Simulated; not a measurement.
# Atoms in Rb₂PtC₂

Rb₂PtC₂ (space group P3̄m1, No. 164); a = 5.341 Å and c = 5.197 Å. The picture shows the structure after relaxing cell and atoms with PBEsol.

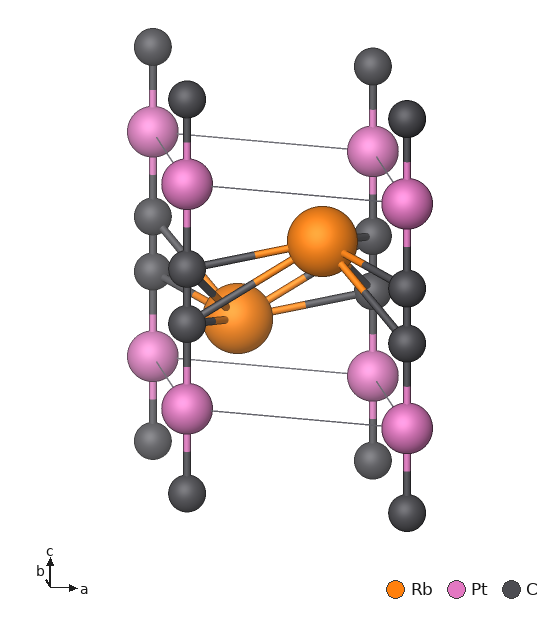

Atoms beyond the cell are drawn where they complete the neighbours of those inside.

Each Rb has six C neighbours, three at 3.13 Å and three at 3.57 Å. Each Pt has two C neighbours, 1.96 Å away, in a straight line. Each C is bound to one C, one Pt and six Rb. The bonds link all atoms into one three-dimensional net.

The conventional cell holds 1 formula unit in 128.4 Å³, which makes a density of 5.04 g/cm³. The structure is taken as given: this run doesn't tell whether it is the form that the compound takes at room conditions.

The run (cell relaxation, PBEsol, Rb2PtC2, 5 atoms, k-mesh 6×6×6, cutoff 420 eV) took 14 s on 2 threads of Arm Neoverse V1, shared host.
